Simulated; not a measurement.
# Which way do the moments of FePt (Tetraferroplatinum) point?

Wanted: the anisotropy energy of FePt (Tetraferroplatinum) on more than one mesh.

Program: an electronic-structure code. Level of theory: PBEsol; plane-wave spin-polarised DFT, collinear, default PAW files, self-consistent single point. Results are calculated unless marked as measured.

## Step 1: Set-up

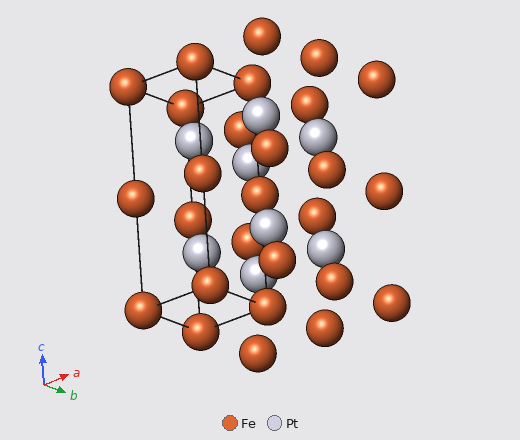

The starting structure, seen from a free direction (iron orange, platinum light grey). 2×2×1 cells are drawn. Some periodic images of atoms are drawn too.

## Step 2: Self-consistent state

The anisotropy is taken about the antiferromagnetic state from the start «antiferro q=(0,0,1/2) +−», the lowest with moments of 6 typed orders that finished; other orders were not tried. Wavevectors q are in fractions of the reciprocal vectors of the smallest cell of the crystal, not of the conventional one.

Contents of input.yaml:

```yaml
crystal:
  lattice:
    - [2.7235, 0.0, 0.0]
    - [0.0, 2.7235, 0.0]
    - [0.0, 0.0, 7.44]
  atoms:
    - { symbol: Fe, position: [0.0, 0.0, 0.0], spin: 2.8 }
    - { symbol: Fe, position: [0.0, 0.0, 0.5], spin: -2.8 }
    - { symbol: Pt, position: [0.5, 0.5, 0.25] }
    - { symbol: Pt, position: [0.5, 0.5, 0.75] }
magnetization:
  spin_polarized: true
kpoints:
  mp_grid: { grid: [12, 12, 5] }
hamiltonian:
  xc: pbesol
scf:
  occupations: { method: fermi_dirac, width: 0.1 }
  lower_state_search: "off"
checkpoint:
  write: ground.run
  compress: false
  write_wavefunctions: false
  write_every: 100000
```

On the command line:

```sh
$ dft run input.yaml --threads 4 --pin off --max-ram 8192MiB --backend cpu --events-out ev --progress --plain --runs-dir out
```

Numbers of over 12 decimals in the logs are rounded to 6 here.

The log of the run:

```text
Engine: dft, x86_64-unknown-linux-gnu
Pseudopotentials: kind: paw
Pseudopotential: Fe, paw, valence charge 16, recommended cutoff 420 eV (normal), Fe.paw
Pseudopotential: Pt, paw, valence charge 18, recommended cutoff 420 eV (normal), Pt.paw
Functional definition: PBEsol
  exchange = pbesol_x
  correlation = pbesol_c
Crystal: 4 atoms, lattice volume = 55.186 Å³
Basis set: ecut = 420 eV, 1093 PW (Γ)
Bands: 45, of which v1, the nominal top of the filled ones, is band 34 counted from 1 (33 counted from 0)
Symmetry: 16 space group operations
Space group: P4/mmm (ITA 123), of the structure as read, at distance tolerance 3.8e-5 Å
Magnetic group: BNS 123.348 (UNI 1008), of the structure as read, at distance tolerance 3.8e-5 Å
k-points: 84 of 720
Non-local potential: Fe, projectors of the file, l = 0: 3, l = 1: 2, l = 2: 3, l = 3: 1
Non-local potential: Pt, projectors of the file, l = 0: 3, l = 1: 2, l = 2: 2, l = 3: 1
PAW form: soft (Blöchl's): semilocal exchange-correlation on the pseudo side does not see the compensation charge
PAW frozen core: Fe, regenerated for the run's functional, and the local potential with it (the file was generated under x = pbe(κ = 0.804, μ = 0.219515), c = pbe(β = 0.066725))
PAW frozen core: Pt, regenerated for the run's functional, and the local potential with it (the file was generated under x = pbe(κ = 0.804, μ = 0.219515), c = pbe(β = 0.066725))
PAW one-centre angular grid: Fe, 590 points (default); XC on 64 Gauss nodes
PAW one-centre angular grid: Pt, 590 points (default); XC on 64 Gauss nodes
Initial density: superposition of atomic densities (chi_scale 0.1, normalization cell)
Starting moments: Σ|m| = 5.6 μB on 2 of 4 sites
Starting magnetic order: antiferromagnet; a translation exchanges its spin sublattices: spin-degenerate at every k-point
Initial wavefunctions: pseudopotential atomic-orbital guess
Functional: x = pbesol(κ = 0.804, μ = 0.123457), c = pbesol(β = 0.046)
SCF iter   1: F=—  HF=-33670.935296 eV  |F-HF|=—  |Δ(HF+E_count)|=         —  Δρ=1.50e-1 (↑1.50e-1 ↓1.50e-1)  dr2=6.28e1  dr2_m=2.58e0  M=0.000 μB ∫|m|=3.342 μB  β_m=0.30  ethr=3.10e-3  ⟨swp⟩=5.5  Hψ=12382  notcnv=0  defer=87
preconditioner: auto → Kerker (q_TF=auto, 2.825 Å⁻¹)  [metal: Δε(μ)=0.002 eV  Ē_g=8.694 eV  σ=0.100 eV  W_gap=0.01  n_scr=18 (ndim 8)  ℏωp=30.0 eV  f_vac=0.000  D(μ)=5.51/eV (n_scr^D=74)]
spin=Collinear: Kerker preconditioning applied to the charge; magnetization (m = ρ↑ − ρ↓) channel mixes plain (no charge-response kernel on spin).
SCF iter   2: F=—  HF=-33667.683510 eV  |F-HF|=—  |Δ(HF+E_count)|=    3.25e0  Δρ=9.18e-2 (↑9.18e-2 ↓9.18e-2)  dr2=1.21e1  dr2_m=2.76e-1  M=0.000 μB ∫|m|=5.494 μB  β_m=1.00  ethr=3.10e-3  ⟨swp⟩=3.0  Hψ=8231  notcnv=0  defer=155
SCF iter   3: F=—  HF=-33666.171727 eV  |F-HF|=—  |Δ(HF+E_count)|=    1.51e0  Δρ=2.98e-2 (↑2.98e-2 ↓2.98e-2)  dr2=1.17e0  dr2_m=6.96e-2  M=0.000 μB ∫|m|=5.669 μB  β_m=1.00  ethr=3.10e-3  ⟨swp⟩=3.0  Hψ=7363  notcnv=0  defer=148
SCF iter   4: F=—  HF=-33665.993463 eV  |F-HF|=—  |Δ(HF+E_count)|=   1.78e-1  Δρ=1.29e-2 (↑1.29e-2 ↓1.29e-2)  dr2=2.74e-1  dr2_m=2.07e-2  M=0.000 μB ∫|m|=5.744 μB  β_m=1.00  ethr=1.72e-3  ⟨swp⟩=2.2  Hψ=6401  notcnv=0  defer=154
SCF iter   5: F=—  HF=-33666.043235 eV  |F-HF|=—  |Δ(HF+E_count)|=   4.98e-2  Δρ=1.42e-2 (↑1.42e-2 ↓1.42e-2)  dr2=2.38e-1  dr2_m=5.23e-2  M=0.000 μB ∫|m|=6.012 μB  β_m=1.00  ethr=4.03e-4  ⟨swp⟩=2.1  Hψ=5162  notcnv=0  defer=154
SCF iter   6: F=—  HF=-33666.044889 eV  |F-HF|=—  |Δ(HF+E_count)|=   1.65e-3  Δρ=1.39e-3 (↑1.39e-3 ↓1.39e-3)  dr2=9.47e-4  dr2_m=5.28e-4  M=0.000 μB ∫|m|=6.021 μB  β_m=1.00  ethr=3.51e-4  ⟨swp⟩=2.0  Hψ=4881  notcnv=0  defer=153
SCF iter   7: F=—  HF=-33666.098434 eV  |F-HF|=—  |Δ(HF+E_count)|=   5.35e-2  Δρ=2.17e-3 (↑2.17e-3 ↓2.17e-3)  dr2=6.43e-4  dr2_m=1.95e-3  M=0.000 μB ∫|m|=6.064 μB  β_m=1.00  ethr=1.39e-6  ⟨swp⟩=2.0  Hψ=6398  notcnv=0  defer=153
SCF iter   8: F=—  HF=-33666.124515 eV  |F-HF|=—  |Δ(HF+E_count)|=   2.61e-2  Δρ=1.62e-3 (↑1.62e-3 ↓1.62e-3)  dr2=6.98e-4  dr2_m=1.17e-3  M=0.000 μB ∫|m|=6.102 μB  β_m=1.00  ethr=9.45e-7  ⟨swp⟩=2.0  Hψ=6741  notcnv=0  defer=153
SCF iter   9: F=—  HF=-33666.140377 eV  |F-HF|=—  |Δ(HF+E_count)|=   1.59e-2  Δρ=1.36e-3 (↑1.36e-3 ↓1.36e-3)  dr2=8.24e-4  dr2_m=8.33e-4  M=0.000 μB ∫|m|=6.132 μB  β_m=0.30  ethr=9.45e-7  ⟨swp⟩=2.0  Hψ=6311  notcnv=0  defer=153
Mixer restart at iter 9: flushing history
spin-set hold released at iteration 9 (site moments contracting): the magnetisation degrees of freedom join the quasi-Newton model from the next iteration; the mixer history was flushed
SCF iter  10: F=—  HF=-33666.152124 eV  |F-HF|=—  |Δ(HF+E_count)|=   1.17e-2  Δρ=1.73e-3 (↑1.73e-3 ↓1.73e-3)  dr2=3.25e-4  dr2_m=1.46e-3  M=0.000 μB ∫|m|=6.150 μB  β_m=0.59  ethr=9.45e-7  ⟨swp⟩=2.0  Hψ=6301  notcnv=0  defer=153
SCF iter  11: F=—  HF=-33666.166500 eV  |F-HF|=—  |Δ(HF+E_count)|=   1.44e-2  Δρ=2.65e-3 (↑2.65e-3 ↓2.65e-3)  dr2=8.36e-3  dr2_m=1.96e-3  M=0.000 μB ∫|m|=6.232 μB  β_m=0.67  ethr=4.78e-7  ⟨swp⟩=2.6  Hψ=6762  notcnv=0  defer=153
SCF iter  12: F=—  HF=-33666.165724 eV  |F-HF|=—  |Δ(HF+E_count)|=   7.76e-4  Δρ=9.86e-4 (↑9.86e-4 ↓9.86e-4)  dr2=1.17e-3  dr2_m=1.52e-4  M=0.000 μB ∫|m|=6.223 μB  β_m=0.70  ethr=4.78e-7  ⟨swp⟩=2.2  Hψ=6496  notcnv=0  defer=153
SCF iter  13: F=—  HF=-33666.165831 eV  |F-HF|=—  |Δ(HF+E_count)|=   1.07e-4  Δρ=3.43e-4 (↑3.43e-4 ↓3.43e-4)  dr2=1.47e-4  dr2_m=1.20e-5  M=0.000 μB ∫|m|=6.226 μB  β_m=0.85  ethr=4.78e-7  ⟨swp⟩=2.0  Hψ=6321  notcnv=0  defer=153
SCF iter  14: F=—  HF=-33666.165833 eV  |F-HF|=—  |Δ(HF+E_count)|=   1.92e-6  Δρ=3.37e-5 (↑3.37e-5 ↓3.37e-5)  dr2=2.10e-6  dr2_m=1.72e-8  M=0.000 μB ∫|m|=6.229 μB  β_m=0.90  ethr=2.16e-7  ⟨swp⟩=2.0  Hψ=4403  notcnv=0  defer=153
SCF iter  15: F=—  HF=-33666.165833 eV  |F-HF|=—  |Δ(HF+E_count)|=   1.28e-7  Δρ=1.02e-5 (↑1.02e-5 ↓1.02e-5)  dr2=2.50e-7  dr2_m=2.92e-9  M=0.000 μB ∫|m|=6.229 μB  β_m=0.95  ethr=3.09e-9  ⟨swp⟩=2.1  Hψ=5735  notcnv=0  defer=153
SCF iter  16: F=—  HF=-33666.165833 eV  |F-HF|=—  |Δ(HF+E_count)|=   5.47e-8  Δρ=1.11e-5 (↑1.11e-5 ↓1.11e-5)  dr2=2.87e-7  dr2_m=1.99e-9  M=0.000 μB ∫|m|=6.229 μB  β_m=0.95  ethr=1.47e-10  ⟨swp⟩=3.0  Hψ=9383  notcnv=0
SCF iter  17: F=-33666.165833 eV  HF=-33666.165833 eV  |F-HF|=2.15e-9  |Δ(HF+E_count)|=   3.34e-8  Δρ=8.07e-7 (↑8.07e-7 ↓8.07e-7)  dr2=1.92e-9  dr2_m=1.00e-10  M=0.000 μB ∫|m|=6.229 μB  ethr=1.47e-10  ⟨swp⟩=1.0  Hψ=7829  notcnv=0
SCF 1 converged in 17 iterations: F = -33666.165833 eV  dr2 = 1.92e-9
[...]
SCF converged after 17 iterations
Magnetization: 0.0000 μB (34.0000 up, 34.0000 down)
Absolute magnetization: 6.2390 μB (∫|ρ↑−ρ↓|, with the PAW one-centre terms)
Spin contamination: 3.0733 ħ² per cell (⟨S²⟩ above its minimum at these occupations)
Per-site moments (μB) at R_I (Å): [(2.931372, 1.104416), (-2.931372, 1.104416), (6.817633489573837e-16, 1.104416), (-6.830621467147398e-16, 1.104416)]
Free energy (F): -33666.165833 eV
Harris-Foulkes:  -33666.165833 eV  (|F-HF|=2.15e-9)
Internal energy: -33666.048273 eV  (E = F + TS)
E sigma→0 (E₀):  -33666.107053 eV
Entropy (-TS):   -0.117560 eV (-29.390 meV/atom)
Fermi energy:    20.462685 eV
--- Per-component energies (eV) ---
  E_band       = -745.786003
  E_kinetic    = 1967.834681
  E_local      = -7296.561793  (includes V_loc(G=0)·N_el)
  E_nonlocal   = 851.522558
  E_hartree    = 2909.042894
  E_xc         = -753.146259
  E_vxc        = -905.294930  (∫ρ·V_xc dr)
  E_paw        = -21305.325892  (= ΣΔE_a)
  E_vpaw       = -1181.374593  (= ΣTr[D̂ρ^β])
  E_aug_tail   = 0.002051  (compensation charges beyond the density's cutoff)
  E_ewald      = -10040.348879
  E_core_change = 0.932366  (= ΣΔE_core)
  E_smearing   = -0.117560  (= −TS)
  E_closure    = -0.000000  (closes the sum)
  Σ components = -33666.165833   (vs F -33666.165833, Δ=0.00e0)
```

Run time: 2.6 s. Hardware: 4 threads of AMD EPYC 9R14 (Zen 4), shared host; peak memory 0.64 GiB.

Site moment by atom:

```csv
atom,site moment (μB)
Fe1,2.93
Fe2,-2.93
Pt3,0.00
Pt4,0.00
```

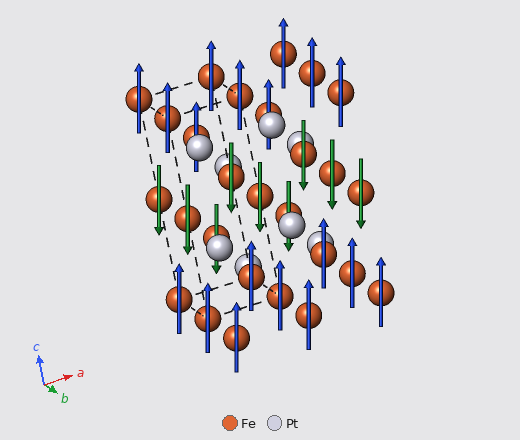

Site moment as arrows, the longest 2.93 μB. Up and down stand for the sign. Arrows give size and sign along the axis of quantisation, drawn up and down the page. The two directions have two colours. 2×2×1 cells are drawn. Some periodic images of atoms are drawn too.

## Step 3: Anisotropy on a 8×8×3 mesh

Without spin–orbit coupling the computed energy does not depend on the moments' direction. This run adds it in second variation and turns the moments along several directions.

input.yaml, the sections that differ from step 2:

```yaml
crystal:
  lattice:
    - [2.7235, 0.0, 0.0]
    - [0.0, 2.7235, 0.0]
    - [0.0, 0.0, 7.44]
  atoms:
    - { symbol: Fe, position: [0.0, 0.0, 0.0], spin: 2.9 }
    - { symbol: Fe, position: [0.0, 0.0, 0.5], spin: -2.9 }
    - { symbol: Pt, position: [0.5, 0.5, 0.25] }
    - { symbol: Pt, position: [0.5, 0.5, 0.75] }
output:
  eigenstates:
    nscf_kmesh: { grid: [8, 8, 3] }
    top_band: c68
    magnetocrystalline_anisotropy: {}
checkpoint:
  read: ground.run
# magnetization, kpoints, hamiltonian, scf: as in step 2
```

The log of the run:

```text
Warning: checkpoint.read: spin seed differs: saved …, current …; the loaded state replaces the seed-built initial guess (but the starting_ns of a DFT+U solve that opens without the state's occupation matrices), so the run may converge into the producing seed's basin, or, where the symmetry group that follows from this deck's starting moments and starting_ns does not hold the saved magnetisation, lose that magnetisation at its first build. Where atoms have moved since the state was saved, this difference can also decide whether moments are moved with them. A self-consistent run of this deck without the state starts from its starting moments and, under a DFT+U term, its starting_ns
[...]
Crystal: 4 atoms, lattice volume = 55.186 Å³
Basis set: ecut = 420 eV, 1093 PW (Γ)
Bands: 45, of which v1, the nominal top of the filled ones, is band 34 counted from 1 (33 counted from 0)
Symmetry: 16 space group operations
[...]
k-points: 84 of 720
[...]
Stability of the state it starts from, as read at its close in the collinear treatment: not read negative (Ritz values of 1 − χ₀K, real part plus size of imaginary part, from 0.67 to 0.68, by its mixing steps under the symmetry group of the SCF that read it); its run was given moments
Starting moments: Σ|m| = 5.8 μB on 2 of 4 sites; this step starts from the density that it was given
[...]
the translation (0, 0, 0.5) carries every atom to within crystal.symmetry.tolerance of an atom of its element with the starting moment reversed, but both spin channels are solved: the run starts from a saved state that isn't shown to keep it, or this solve from the single point that its walk made first
iter 1 solved again at ethr=2.98e-8 eV; its pass at ethr=3.10e-3 eV (dr2=2.03e-5 eV) is discarded
SCF iter   1: F=—  HF=-33666.165833 eV  |F-HF|=—  |Δ(HF+E_count)|=         —  Δρ=7.45e-7 (↑7.41e-7 ↓7.45e-7)  dr2=1.76e-9  dr2_m=4.81e-11  M=0.000 μB ∫|m|=6.229 μB  β_m=0.30  ethr=2.98e-8  ⟨swp⟩=3.0  Hψ=46553  notcnv=0
eigensolver tolerance schedule: the retry pair's looser diagonalisation over-reported the residual by 11481.01 of it (diagonalisation noise at 0.12 of the residual, at the tolerance the schedule requests for it); recorded, not acted on — ethr = c·dr2/N_el stays at c = 1.0e-1
[...]
SCF iter   2: F=-33666.165833 eV  HF=-33666.165833 eV  |F-HF|=9.46e-10  |Δ(HF+E_count)|=   1.40e-9  Δρ=7.90e-7 (↑7.90e-7 ↓7.70e-7)  dr2=1.16e-9  dr2_m=1.59e-10  M=0.000 μB ∫|m|=6.229 μB  ethr=2.60e-12  ⟨swp⟩=5.8  Hψ=25037  notcnv=0
SCF 1 converged in 2 iterations: F = -33666.165833 eV  dr2 = 1.16e-9
[...]
NSCF: frozen V_eff on 30 k-points
Magnetocrystalline anisotropy: 0 of 30 k-points coupled
Magnetocrystalline anisotropy: 30 of 30 k-points coupled
SCF converged after 2 iterations
Magnetization: 0.0000 μB (34.0000 up, 34.0000 down)
Absolute magnetization: 6.2390 μB (∫|ρ↑−ρ↓|, with the PAW one-centre terms)
[...]
Per-site moments (μB) at R_I (Å): [(2.931369, 1.104416), (-2.931369, 1.104416), (-4.510183308333492e-9, 1.104416), (-4.510183263197715e-9, 1.104416)]
Free energy (F): -33666.165833 eV
[...]
Internal energy: -33666.048273 eV  (E = F + TS)
E sigma→0 (E₀):  -33666.107053 eV
Entropy (-TS):   -0.117560 eV (-29.390 meV/atom)
Fermi energy:    20.462681 eV
[...]
--- Band table (eV; the first three rows and the last of 168) ---
  k-point 0 ↑: bands = [... 30 lower, 19.0852, 19.0852, 19.3701, 19.6577, 19.7397, 20.7120, 21.6357, 21.6357, ... 7 higher]
  k-point 1 ↑: bands = [... 30 lower, 19.2017, 19.2017, 19.3580, 19.6121, 19.7847, 20.6870, 21.5779, 21.5779, ... 7 higher]
  k-point 2 ↑: bands = [... 30 lower, 19.3382, 19.3676, 19.3676, 19.5681, 19.8276, 20.4179, 21.0741, 21.4788, ... 7 higher]
  k-point 83 ↓: bands = [... 30 lower, 19.9651, 20.7403, 21.0995, 21.1011, 21.5804, 22.2173, 24.0538, 24.0538, ... 7 higher]
```

Elapsed: 29 s, on 4 threads; peak memory 0.66 GiB.

This step gave:

```yaml
free_energy: -33666.1658 eV
symmetry_operations: 16
final_state: antiferromagnetic
kernel_scale: 1.004
goldstone_residual: 0.007595
uniaxial_constants_k1_k2: -1.121, 0.05295 meV
k1_k2_by_tetrahedra: -0.4125, -0.05666 meV
```

Force theorem, second variation; meV a cell from the first direction. Anisotropy, by row:

```csv
x,y,z,energy (meV),energy tetrahedra (meV),beyond first order (meV),on atom Fe1 (meV),on atom Fe2 (meV),on atom Pt3 (meV),on atom Pt4 (meV)
0,0,1,0,0,0.001332,0,0,0,0
1,0,0,-1.061,-0.4768,0.001346,0.1158,0.1158,-0.2929,-0.2929
0.7071,0.7071,0,-1.074,-0.4615,0.00133,0.1211,0.1211,-0.3074,-0.3074
0.7071,0,0.7071,-0.5454,-0.2223,0.001802,0.05944,0.05944,-0.1606,-0.1606
```

Energies count from the first direction. A cell here is the cell of the run, with 4 atoms. «Beyond first order» is the run's estimate of what its approximation leaves out. The last columns give the parts found on single atoms, which need not add up to the whole.

The directions spread over 1.07 meV a cell, the easiest of those tried, (0.71, 0.71, 0.00), lying 90° from the conventional c axis. The largest of the run's measures of uncertainty (scatter between sub-meshes where computed, gap between the sums, terms beyond first order) is 0.613 meV.

(Continued in part 2 of 2.)

[Logs and program files are shortened in this print: banners, set-up blocks, solver, clock and traceback lines can be left out without a mark of their own.]

[Logs are printed without paths, hosts, clocks, repeated set-up lines and the standing remarks that a program may print on its own settings, such as how far it seeks lower states.]

[Hosts, paths, dates, database ids (printed as entryN), source tags and the programs' standing remarks are cut or masked in the printed files.]

[Where a cell is said to come from a database of computed structures, the database is the Materials Project.]
